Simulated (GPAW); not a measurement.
# BaF2 (Fm-3m): refractive index against wavelength

The refractive index of BaF2 (Fm-3m) below the direct gap (6.87 eV on the mesh) is read from one computed spectrum, n = √(Re ε).

The structure is cubic, space group Fm-3m (No. 225). The conventional cell has a = 6.200 Å, b = 6.200 Å, c = 6.200 Å, α = 90.00°, β = 90.00°, γ = 90.00°. Around Ba on site a lie 8 F at 2.68 Å. F on site c is surrounded by 4 Ba at 2.68 Å.

Method: GPAW 26.7.0, PBE, RPA, k-mesh 8×8×8, local fields up to 50 eV, Lorentzian half width 0.12 eV.

Launch of the response step: `OMP_NUM_THREADS=1 python df.py`. The run took 2.2 min, its band step included, on 1 thread of Arm Neoverse N1, with other jobs on the host.

| wavelength (nm) | photon energy E (eV) | n |
| --- | --- | --- |
| 633 | 1.959 | 1.5112 |
| 532 | 2.331 | 1.5160 |
| 450 | 2.755 | 1.5228 |
| 405 | 3.061 | 1.5285 |
| 365 | 3.397 | 1.5358 |
| 308 | 4.025 | ? |
| 266 | 4.661 | 1.5754 |

In the single-oscillator model n² − 1 = E₀E_d/(E₀² − E²), so 1/(n² − 1) = E₀/E_d − E²/(E₀E_d) is linear in E².

Working, on the rows shown:

| x = E² (eV²) | y = 1/(n² − 1) |
| --- | --- |
| 3.83641 | 0.778983 |
| 5.43137 | 0.770264 |
| 7.59115 | 0.758196 |
| 9.37179 | 0.748328 |
| 11.5384 | 0.736008 |
| 21.7255 | 0.674816 |

Means: x̄ = 9.9158, ȳ = 0.74443. Σ(x − x̄)(y − ȳ) = -1.196, Σ(x − x̄)² = 204.9. Slope = -1.196 / 204.9 = -0.005837; intercept = ȳ − slope · x̄ = 0.80231. Turned back into n, the line misses the rows shown by at most 0.00063.

Task: Fill in the last column of the withheld row.

Result: At x = 16.204 the line gives y = 0.70773, that is 1.5534. The run gave 1.5528, so the interpolation is off by 0.00058, 0.9 % of the range in the table.

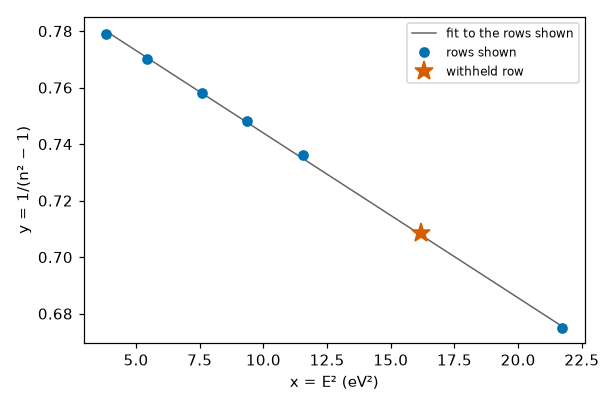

Refitted with all rows, the slope is -0.005817 and the intercept 0.80222. These give E₀ = √(intercept/−slope) = 11.74 eV and E_d = E₀/intercept = 14.6 eV; E₀ is 1.7 times the direct gap. The electronic limit at long wavelengths, without lattice vibrations, is n = √(1 + 1/intercept) = 1.499. Excitons are left out; PBE gaps are as a rule too small. The values come from a sum over the points of one k-mesh and carry its error, which grows as the direct gap shrinks. This version of GPAW has incomplete matrix elements in the optical limit, which can lower ε − 1 by up to a tenth where first-row anions or d states rule. Spin-orbit coupling is left out.
